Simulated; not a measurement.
# Angle-resolved view of trilayer SnSeS

Wanted: the bands by layer, the work function or ionisation potential, and valence spectra of trilayer SnSeS. Spin–orbit coupling is left out of the bands unless a step names it.

Calculated with an electronic-structure code; DFT, PBEsol, plane-wave PAW, default files, scalar-relativistic.

## 1. The starting structure

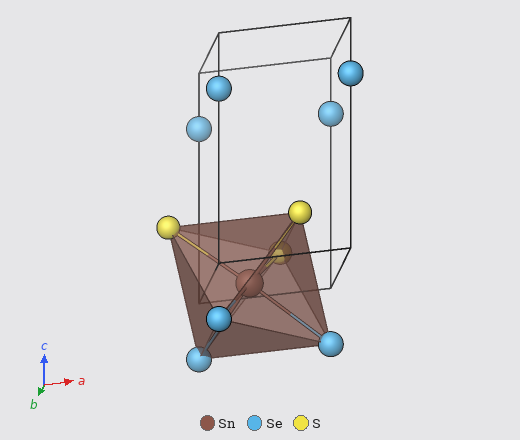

The starting structure, seen from a free direction (tin brown, selenium blue, sulfur yellow). Bonds to atoms that aren't drawn are left out. Some periodic images of atoms are drawn too.

## 2. The crystal that the slab is cut from

The crystal itself, as given and without relaxation, is the reference for what the surface changes.

input.yaml

```yaml
crystal:
  lattice:
    - [3.76020271, 0.0, 0.0]
    - [-1.880101355, 3.2564310702, 0.0]
    - [0.0, 0.0, 6.36402501]
  atoms:
    - { symbol: Sn, position: [0.3333333333, 0.6666666667, 0.00764606] }
    - { symbol: Se, position: [0.0, 0.0, 0.7577104] }
    - { symbol: S, position: [0.6666666667, 0.3333333333, 0.23464454] }
kpoints:
  mp_grid: { grid: [6, 6, 4] }
scf:
  occupations: { method: fermi_dirac, width: 0.02 }
  n_extra_bands: 4
hamiltonian:
  xc: pbesol
  pseudopotentials: { kind: paw }
output:
  forces: true
  stress: true
```

Run with:

```console
dft run input.yaml --threads 4 --pin off --max-ram 8192MiB --backend cpu --events-out ev --progress --plain --runs-dir out
```

Numbers of over 12 decimals in the logs are rounded to 6 here.

Output:

```text
scf.n_extra_bands = 4 over 18 filled bands (N_el = 36.0): the run solves 22 bands
Engine: dft, x86_64-unknown-linux-gnu
Pseudopotentials: kind: paw
Pseudopotential: Sn, paw, valence charge 14, recommended cutoff 420 eV (normal), Sn.paw
Pseudopotential: Se, paw, valence charge 16, recommended cutoff 420 eV (normal), Se.paw
Pseudopotential: S, paw, valence charge 6, recommended cutoff 420 eV (normal), S.paw
Functional definition: PBEsol
  exchange = pbesol_x
  correlation = pbesol_c
Crystal: 3 atoms, lattice volume = 77.926 Å³
Basis set: ecut = 420 eV, 1533 PW (Γ), exchange–correlation on 54×54×90 points (8 copies of the dense FFT grid, shifted against one another)
Bands: 22, of which v1, the nominal top of the filled ones, is band 18 counted from 1 (17 counted from 0)
Symmetry: 6 space group operations
Space group: P3m1 (ITA 156), of the structure as read, at distance tolerance 4.3e-5 Å
k-points: 24 of 144 (time reversal used)
Non-local potential: Sn, projectors of the file, l = 0: 2, l = 1: 2, l = 2: 2, l = 3: 2
Non-local potential: Se, projectors of the file, l = 0: 2, l = 1: 2, l = 2: 3, l = 3: 1
Non-local potential: S, projectors of the file, l = 0: 2, l = 1: 2, l = 2: 2
PAW form: soft (Blöchl's): semilocal exchange-correlation on the pseudo side does not see the compensation charge
PAW frozen core: Sn, regenerated for the run's functional, and the local potential with it (the file was generated under x = pbe(κ = 0.804, μ = 0.219515), c = pbe(β = 0.066725))
PAW frozen core: Se, regenerated for the run's functional, and the local potential with it (the file was generated under x = pbe(κ = 0.804, μ = 0.219515), c = pbe(β = 0.066725))
PAW frozen core: S, regenerated for the run's functional, and the local potential with it (the file was generated under x = pbe(κ = 0.804, μ = 0.219515), c = pbe(β = 0.066725))
PAW one-centre angular grid: Sn, 590 points (default); XC on 64 Gauss nodes
PAW one-centre angular grid: Se, 590 points (default); XC on 64 Gauss nodes
PAW one-centre angular grid: S, 110 points (default); XC on 64 Gauss nodes
Initial density: superposition of atomic densities (neutral atoms: chi_scale 0, normalization atom), corrected by the library's trained network
Initial wavefunctions: pseudopotential atomic-orbital guess
Functional: x = pbesol(κ = 0.804, μ = 0.123457), c = pbesol(β = 0.046)
SCF iter   1: F=—  HF=-12259.975916 eV  |F-HF|=—  |Δ(HF+E_count)|=         —  Δρ=3.80e-3  dr2=2.15e-2  ethr=1.77e-3  ⟨swp⟩=6.2  Hψ=2625  notcnv=0
preconditioner: auto → Resta (q_TF=auto, 2.399 Å⁻¹)  ε∞=2.9  [insulator: Δε(μ)=0.966 eV  Ē_g=15.648 eV  σ=0.020 eV  W_gap=1.00  n_scr=22 (ndim 8)  ℏωp=21.4 eV  f_vac=0.101  D(μ)=0.00/eV (n_scr^D=0)  ε∞_Penn≈2.9]
SCF iter   2: F=—  HF=-12259.969047 eV  |F-HF|=—  |Δ(HF+E_count)|=   6.87e-3  Δρ=1.25e-3  dr2=1.21e-3  ethr=5.96e-5  ⟨swp⟩=2.7  Hψ=904  notcnv=0
SCF iter   3: F=—  HF=-12259.968833 eV  |F-HF|=—  |Δ(HF+E_count)|=   2.14e-4  Δρ=4.95e-4  dr2=1.92e-4  ethr=3.36e-6  ⟨swp⟩=2.0  Hψ=936  notcnv=0
SCF iter   4: F=—  HF=-12259.968876 eV  |F-HF|=—  |Δ(HF+E_count)|=   4.31e-5  Δρ=2.03e-4  dr2=3.10e-5  ethr=5.34e-7  ⟨swp⟩=2.0  Hψ=925  notcnv=0
SCF iter   5: F=—  HF=-12259.968865 eV  |F-HF|=—  |Δ(HF+E_count)|=   1.09e-5  Δρ=4.81e-5  dr2=2.63e-6  ethr=8.61e-8  ⟨swp⟩=2.0  Hψ=724  notcnv=0
SCF iter   6: F=—  HF=-12259.968867 eV  |F-HF|=—  |Δ(HF+E_count)|=   2.02e-6  Δρ=1.77e-5  dr2=3.12e-7  ethr=7.30e-9  ⟨swp⟩=2.0  Hψ=960  notcnv=0
SCF iter   7: F=-12259.968868 eV  HF=-12259.968868 eV  |F-HF|=6.62e-8  |Δ(HF+E_count)|=   7.29e-7  Δρ=5.83e-6  dr2=4.97e-8  ethr=2.78e-10  ⟨swp⟩=5.0  Hψ=1743  notcnv=0
SCF 1 converged in 7 iterations: F = -12259.968868 eV  dr2 = 4.97e-8
  greatest PAW one-centre occupation: 1.000 electrons in one spin orbital (limit 2), on the Se atom at site 1 (counted from 0), in its partial waves of l = 2
SCF converged after 7 iterations
Free energy (F): -12259.968868 eV
Harris-Foulkes:  -12259.968868 eV  (|F-HF|=6.62e-8)
Internal energy: -12259.968868 eV  (E = F + TS)
E sigma→0 (E₀):  -12259.968868 eV
Fermi energy:    6.804661 eV
--- Per-component energies (eV) ---
  E_band       = -528.283260
  E_kinetic    = 412.159091
  E_local      = -4409.162415  (includes V_loc(G=0)·N_el)
  E_nonlocal   = -592.840957
  E_hartree    = 2245.865954
  E_xc         = -576.626076
  E_vxc        = -280.103185  (∫ρ·V_xc dr)
  E_paw        = -6522.376201  (= ΣΔE_a)
  E_vpaw       = -150.073993  (= ΣTr[D̂ρ^β])
  E_aug_tail   = -0.000605  (compensation charges beyond the density's cutoff)
  E_ewald      = -2818.342898
  E_core_change = 1.355240  (= ΣΔE_core)
  E_smearing   = -0.000000  (= −TS)
  E_closure    = -0.000000  (closes the sum)
  Σ components = -12259.968868   (vs F -12259.968868, Δ=0.00e0)
--- Forces (eV/Å), atoms counted from 1 ---
  atom   1  Sn     0.00000000    -0.00000000    -0.01132302
  atom   2  Se     0.00000000    -0.00000000    -0.03385453
  atom   3  S      0.00000000     0.00000000     0.04521532
  max |Σ_I F_I| component: 3.78e-5 eV/Å
--- Stress (GPa, compression-positive) ---
       -0.929494       0.000000       0.000000
        0.000000      -0.929494       0.000000
       -0.000000       0.000000      -0.193573
  P = ⅓ Tr σ = -0.6842 GPa (-6.842 kbar)
```

Wall time 1.1 s (4 threads of AMD EPYC 7B13 (Zen 3), shared host); peak memory 0.47 GiB; 3.3 s of CPU time.

Reading the cycles: dr2 is the Hartree energy of the density residual (eV), the measure of convergence; HF is the Harris–Foulkes estimate of the energy, which meets the free energy F at convergence.

This step gave:

```
free energy         : -12259.9689 eV
Fermi energy        : 6.805 eV
gap by band count   : 0.9255 eV
symmetry operations : 6
pressure            : -0.6842 GPa
```

The run ends at a pressure of -0.68 GPa, with forces up to 0.045 eV/Å.

## 3. Relaxing the atoms

System of this step: SnSeS. The cell holds 9 atoms: 3 S, 3 Sn and 3 Se. Cell: a = 3.760 Å, b = 3.760 Å, c = 30.763 Å, α = 90.0°, β = 90.0°, γ = 120.0°. It derives from SnSeS. How the cell was made: sheets cut from a layered crystal; 3 sheets. Regions: L1, 1 atom (1 S); L2, 1 atom (1 Sn); L3, 1 atom (1 Se); mid, 1 atom (1 Sn); rest, 5 atoms (2 S, 2 Se and 1 Sn). Vacuum lies along c.

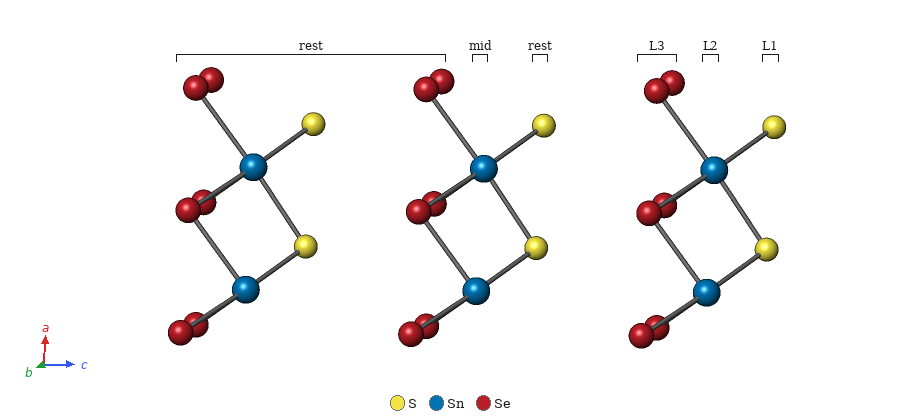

The cell of this step (sulfur yellow, tin blue, selenium red). Bonds to atoms that aren't drawn are left out. 2×1×1 cells are drawn. Some periodic images of atoms are drawn too.

Levels and vacuum steps follow bond lengths, so the atoms are relaxed first. A dipole correction cancels the field between unlike faces. A dispersion term is on, which sets the spacing of the sheets.

input.yaml

```yaml
crystal:
  lattice:
    - [3.76020271, 0.0, 0.0]
    - [-1.880101355, 3.25643107, 0.0]
    - [0.0, 0.0, 30.7632708151]
  atoms:
    - { symbol: S, position: [0.666666667, 0.333333333, 0.756202777] }
    - { symbol: Sn, position: [0.333333333, 0.666666667, 0.709243401] }
    - { symbol: Se, position: [0.0, 0.0, 0.65753899] }
    - { symbol: S, position: [0.666666667, 0.333333333, 0.549331893] }
    - { symbol: Sn, position: [0.333333333, 0.666666667, 0.502372517] }
    - { symbol: Se, position: [0.0, 0.0, 0.450668107] }
    - { symbol: S, position: [0.666666667, 0.333333333, 0.34246101] }
    - { symbol: Sn, position: [0.333333333, 0.666666667, 0.295501634] }
    - { symbol: Se, position: [0.0, 0.0, 0.243797223] }
kpoints:
  mp_grid: { grid: [6, 6, 1] }
scf:
  occupations: { method: fermi_dirac, width: 0.02 }
  n_extra_bands: 9
hamiltonian:
  xc: pbesol
  pseudopotentials: { kind: paw }
  dispersion: d3bj
output:
  forces: true
  write_potential: true
  volumetric_format: []
efield:
  axis: 3
  dipole_correction: true
relax:
  f_tol: 0.03
  max_steps: 45
```

Output:

```text
[...]
Crystal: 9 atoms, lattice volume = 376.691 Å³
Basis set: ecut = 420 eV, 7351 PW (Γ), exchange–correlation on 54×54×432 points (8 copies of the dense FFT grid, shifted against one another)
Bands: 63, of which v1, the nominal top of the filled ones, is band 54 counted from 1 (53 counted from 0)
Symmetry: 6 space group operations
[...]
k-points: 7 of 36 (time reversal used)
[...]
SCF iter   1: F=—  HF=-36782.154426 eV  |F-HF|=—  |Δ(HF+E_count)|=         —  Δρ=3.51e-3  dr2=1.25e-1  ethr=1.77e-3  p=-0.057 e·Å  D=-2.76e-2 V/Å  ΔV_dip=0.85 eV  dr2_dipole=2.54e-2  V_vac-E_F(+/−)=6.17/5.32 eV  ⟨swp⟩=8.9  Hψ=1846  notcnv=0
efield: sawtooth ramp at fractional position 0.9500 (placed from the atoms, in the widest stretch of the axis that holds none; the zero of the levels goes with the place), width 0.1000; the density the first Hamiltonian is built on has a dipole p = -0.057 e·Å; the dipole correction subtracts the counter field D = -2.76e-2 V/Å, which shifts the + side's vacuum level by +0.85 eV against the − side's; the planar-averaged density in the ramp window peaks in size at 5.1e-5 e/Å³
[...]
SCF iter   2: F=—  HF=-36782.145781 eV  |F-HF|=—  |Δ(HF+E_count)|=   8.64e-3  Δρ=2.20e-3  dr2=1.13e-1  ethr=1.16e-4  p=0.015 e·Å  D=7.40e-3 V/Å  ΔV_dip=-0.23 eV  dr2_dipole=9.88e-2  V_vac-E_F(+/−)=5.62/5.85 eV  ⟨swp⟩=3.3  Hψ=702  notcnv=0  defer=22
[...]
SCF iter   7: F=-36782.124526 eV  HF=-36782.124525 eV  |F-HF|=8.96e-7  |Δ(HF+E_count)|=   1.65e-5  Δρ=2.03e-5  dr2=1.89e-6  ethr=2.08e-8  p=-0.055 e·Å  D=-2.65e-2 V/Å  ΔV_dip=0.82 eV  dr2_dipole=6.64e-9  V_vac-E_F(+/−)=6.20/5.38 eV  ⟨swp⟩=12.4  Hψ=4257  notcnv=0
SCF 1 converged in 7 iterations: F = -36782.124526 eV  dr2 = 1.89e-6
[...]
relax step   1: F+E_penalty+E_count = -36782.12452583 eV  Δ(F+E_penalty+E_count) = +0.000e0 eV  max|allowed force component| = 1.022e-1 eV/Å  Δτ_max = 0.0000 Å  (7 SCF iters, dr2 threshold 2.25e-5 eV, accepted)
[...]
iter 1 solved again at ethr=1.59e-4 eV; its pass at ethr=3.10e-3 eV (dr2=1.71e-1 eV) is discarded
SCF iter   1: F=—  HF=-36782.226408 eV  |F-HF|=—  |Δ(HF+E_count)|=         —  Δρ=8.54e-3  dr2=1.72e-1  ethr=1.59e-4  p=-0.055 e·Å  D=-2.65e-2 V/Å  ΔV_dip=0.82 eV  dr2_dipole=2.44e-3  V_vac-E_F(+/−)=6.19/5.38 eV  ⟨swp⟩=2.0  Hψ=1787  notcnv=0  defer=18
efield: sawtooth ramp at fractional position 0.9500 (handed on by an earlier solve), width 0.1000; the density the first Hamiltonian is built on has a dipole p = -0.055 e·Å; the dipole correction subtracts the counter field D = -2.65e-2 V/Å, which shifts the + side's vacuum level by +0.82 eV against the − side's; the planar-averaged density in the ramp window peaks in size at 5.4e-6 e/Å³
[...]
SCF iter   2: F=—  HF=-36782.204097 eV  |F-HF|=—  |Δ(HF+E_count)|=   2.23e-2  Δρ=4.05e-3  dr2=1.07e-1  ethr=1.59e-4  p=-0.032 e·Å  D=-1.52e-2 V/Å  ΔV_dip=0.47 eV  dr2_dipole=6.41e-3  V_vac-E_F(+/−)=5.80/5.33 eV  ⟨swp⟩=3.6  Hψ=558  notcnv=0  defer=18
[...]
SCF iter  10: F=-36782.188679 eV  HF=-36782.188679 eV  |F-HF|=6.04e-10  |Δ(HF+E_count)|=   3.03e-8  Δρ=1.66e-6  dr2=2.26e-8  ethr=9.26e-11  p=-0.046 e·Å  D=-2.21e-2 V/Å  ΔV_dip=0.68 eV  dr2_dipole=6.07e-10  V_vac-E_F(+/−)=6.11/5.43 eV  ⟨swp⟩=9.4  Hψ=2873  notcnv=0
SCF 2 converged in 10 iterations: F = -36782.188679 eV  dr2 = 2.26e-8
[...]
relax step   2: F+E_penalty+E_count = -36782.18867863 eV  Δ(F+E_penalty+E_count) = -6.415e-2 eV  max|allowed force component| = 1.504e-1 eV/Å  Δτ_max = 0.1921 Å  (10 SCF iters, accepted)
SCF iter   1: F=—  HF=-36782.289621 eV  |F-HF|=—  |Δ(HF+E_count)|=         —  Δρ=8.68e-3  dr2=1.70e-1  ethr=1.67e-3  p=-0.046 e·Å  D=-2.21e-2 V/Å  ΔV_dip=0.68 eV  dr2_dipole=6.69e-4  V_vac-E_F(+/−)=6.12/5.44 eV  ⟨swp⟩=7.0  Hψ=1287  notcnv=0  defer=5
[...]
SCF iter   9: F=-36782.251802 eV  HF=-36782.251802 eV  |F-HF|=2.40e-8  |Δ(HF+E_count)|=   2.14e-7  Δρ=6.03e-6  dr2=2.11e-7  ethr=1.31e-9  p=-0.049 e·Å  D=-2.33e-2 V/Å  ΔV_dip=0.72 eV  dr2_dipole=2.74e-9  V_vac-E_F(+/−)=6.14/5.42 eV  ⟨swp⟩=11.3  Hψ=3676  notcnv=0
SCF 3 converged in 9 iterations: F = -36782.251802 eV  dr2 = 2.11e-7
relax step   3: F+E_penalty+E_count = -36782.25180197 eV  Δ(F+E_penalty+E_count) = -6.312e-2 eV  max|allowed force component| = 1.032e-1 eV/Å  Δτ_max = 0.1966 Å  (9 SCF iters, dr2 threshold 1.41e-6 eV, accepted)
[...]
relax step   4: F+E_penalty+E_count = -36782.30246640 eV  Δ(F+E_penalty+E_count) = -5.066e-2 eV  max|allowed force component| = 8.492e-2 eV/Å  Δτ_max = 0.1967 Å  (9 SCF iters, dr2 threshold 5.02e-6 eV, accepted)
[...]
relax step   5: F+E_penalty+E_count = -36782.30654191 eV  Δ(F+E_penalty+E_count) = -4.076e-3 eV  max|allowed force component| = 4.980e-2 eV/Å  Δτ_max = 0.0192 Å  (6 SCF iters, dr2 threshold 3.40e-6 eV, accepted)
[...]
relax step   6: F+E_penalty+E_count = -36782.32898188 eV  Δ(F+E_penalty+E_count) = -2.244e-2 eV  max|allowed force component| = 3.875e-2 eV/Å  Δτ_max = 0.1915 Å  (10 SCF iters, accepted)
SCF iter   1: F=—  HF=-36782.330805 eV  |F-HF|=—  |Δ(HF+E_count)|=         —  Δρ=1.59e-3  dr2=5.29e-3  ethr=5.03e-5  p=-0.040 e·Å  D=-1.90e-2 V/Å  ΔV_dip=0.58 eV  dr2_dipole=6.11e-7  V_vac-E_F(+/−)=5.99/5.41 eV  ⟨swp⟩=5.7  Hψ=1146  notcnv=0  defer=20
[...]
SCF iter   9: F=-36782.329536 eV  HF=-36782.329536 eV  |F-HF|=7.34e-9  |Δ(HF+E_count)|=   6.91e-8  Δρ=1.65e-6  dr2=9.80e-9  ethr=9.26e-11  p=-0.039 e·Å  D=-1.89e-2 V/Å  ΔV_dip=0.58 eV  dr2_dipole=1.20e-9  V_vac-E_F(+/−)=5.99/5.41 eV  ⟨swp⟩=10.0  Hψ=2911  notcnv=0
SCF 7 converged in 9 iterations: F = -36782.329536 eV  dr2 = 9.80e-9
relax step   7: F+E_penalty+E_count = -36782.32953631 eV  Δ(F+E_penalty+E_count) = -5.544e-4 eV  max|allowed force component| = 8.573e-3 eV/Å  Δτ_max = 0.0404 Å  (9 SCF iters, accepted)
NSCF: frozen V_eff on 7 k-points
the band table was solved once a step of the walk had ended and its energy, with any forces and stress, was formed, with the checks that follow a solve (2273 applications of the Hamiltonian). They found nothing against the state; the energy, forces and stress were not computed again (output.eigenvalues in the input reference)
WARN: The output density's exchange-correlation potential varies sharply where the density is thin. Do not read a vacuum level from v_tot or v_xc, or from such a field of the output density. On a cell that repeats whose density bears no net charge and no dipole along the vacuum's axis use v_es (v_loc + v_h of the components); under efield.dipole_correction with no amplitude use v_es + v_field, which holds any externa [...]
SCF converged after 9 iterations
Free energy (F): -36782.329536 eV
[...]
Internal energy: -36782.329536 eV  (E = F + TS)
E sigma→0 (E₀):  -36782.329536 eV
Fermi energy:    2.134155 eV
Dipole field:    D = -0.018842 V/Å  (p = -0.039225 e·Å, saw-weighted, corrected)
Work function:   Φ+ = 5.9937 eV   Φ− = 5.4141 eV
Levels:          The Fermi level and band energies are counted from a zero that moves with the ramp; work functions are not
[...]
--- Forces (eV/Å), atoms counted from 1 ---
  atom   1  S      0.00000000    -0.00000000     0.00480541
  atom   2  Sn     0.00000000     0.00000000     0.00022092
  atom   3  Se    -0.00000000     0.00000000    -0.00857423
  atom   4  S      0.00000000    -0.00000000     0.00303374
  atom   5  Sn     0.00000000     0.00000000     0.00828297
  atom   6  Se     0.00000000     0.00000000     0.00160913
  atom   7  S      0.00000000    -0.00000000    -0.00383343
  atom   8  Sn     0.00000000     0.00000000    -0.00493511
  atom   9  Se     0.00000000     0.00000000    -0.00061740
  max |Σ_I F_I| component: 8.01e-6 eV/Å
--- Band table (eV; the first three rows and the last of 7) ---
  k-point 0: bands = [... 50 lower, 1.4661, 1.4774, 1.6308, 1.6308, 2.9021, 3.5833, 4.1478, 4.5839, ... 5 higher]
  k-point 1: bands = [... 50 lower, 1.2200, 1.4398, 1.6489, 1.7413, 3.5660, 3.8838, 4.1763, 5.4118, ... 5 higher]
  k-point 2: bands = [... 50 lower, 0.9016, 1.2266, 1.2955, 1.5057, 2.7393, 3.1767, 3.4497, 5.6693, ... 5 higher]
  k-point 6: bands = [... 50 lower, 0.6314, 0.7637, 1.3136, 1.4258, 2.9399, 3.6212, 4.2803, 6.5524, ... 5 higher]
--- Relaxed structure (7 steps of the walk, 7 accepted, 0 SCFs on fresh bases) ---
  F+E_penalty+E_count = -36782.32953631 eV   max|allowed force component| = 8.573e-3 eV/Å
  atoms:
    - { symbol: S, position: [0.666667, 0.333333, 0.729726] }
    - { symbol: Sn, position: [0.333333, 0.666667, 0.683076] }
    - { symbol: Se, position: [-4.550436726597653e-18, -9.100873453195307e-18, 0.631507] }
    - { symbol: S, position: [0.666667, 0.333333, 0.548842] }
    - { symbol: Sn, position: [0.333333, 0.666667, 0.502145] }
    - { symbol: Se, position: [0, 0, 0.450709] }
    - { symbol: S, position: [0.666667, 0.333333, 0.368737] }
    - { symbol: Sn, position: [0.333333, 0.666667, 0.321969] }
    - { symbol: Se, position: [4.651411555766586e-18, 9.302823111533174e-18, 0.270407] }
```

Wall time 26 s (4 threads); peak memory 0.94 GiB.

(Continued in part 2 of 4.)

[Logs are printed without paths, hosts, clocks, repeated set-up lines and the standing remarks that a program may print on its own settings, such as how far it seeks lower states.]

[Hosts, paths, dates, database ids (printed as entryN), source tags and the programs' standing remarks are cut or masked in the printed files.]

[Maps of the electrostatic potential energy from the program leave out the sawtooth potential of an applied field or a dipole correction, so their vacuum need not be flat; work functions include it.]
